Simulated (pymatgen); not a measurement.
# TiSi seen with X-rays and with neutrons

TiSi, orthorhombic, space group Pnma (No. 62), with a = 6.512 Å, b = 3.632 Å and c = 4.993 Å (computed by DFT). The two patterns below are simulations from the same structure, for X-rays of 1.2398 Å and neutrons of 1.494 Å (without magnetic scattering). The axis Q = 4π sin θ/λ doesn’t depend on the wavelength, so lines of the same planes stand at the same place.

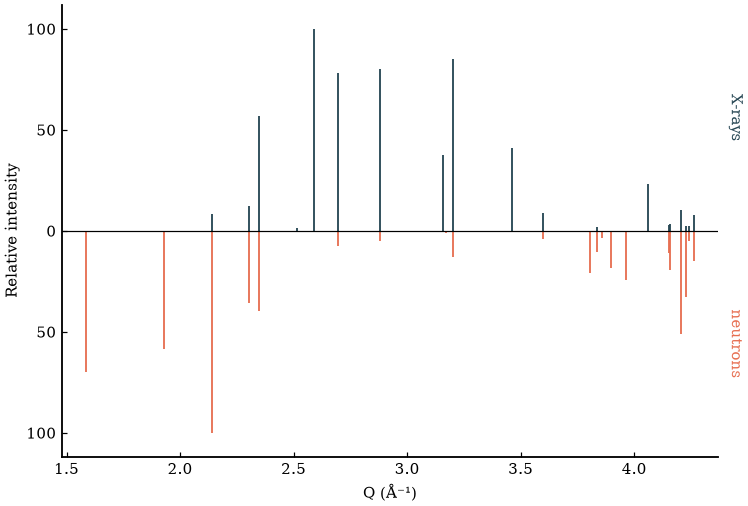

In the range that both cover, (210) (d = 2.424 Å) is the strongest line with X-rays and (011) (d = 2.937 Å) with neutrons. (011) goes from 8 % with X-rays to 100 % with neutrons. (210) goes from 100 % with X-rays to 1 % with neutrons. X-rays scatter from electrons, so Ti with 22 of them outweighs Si with 14, and the atoms' scattering falls off towards high Q. Neutrons scatter from nuclei, without such a fall-off, and with scattering lengths that have nothing to do with the number of electrons: −3.4 fm for Ti and 4.1 fm for Si. The negative sign of Ti means a phase opposite to that of the other nuclei. The X-ray pattern was computed with the atoms at rest, the neutron pattern with B factors of 1.4 to 1.7 Å². Both patterns are scaled to their strongest line in the range shown; lines under about 1 % are missing. The run says nothing on whether this crystal structure is the stable one.

What the underlying runs cost (pymatgen, TiSi), all on 1 thread of Arm Neoverse V2, shared host:

| run | wall time |
| --- | --- |
| X-ray powder pattern | 1.2 s |
| neutron powder pattern | 1.2 s |
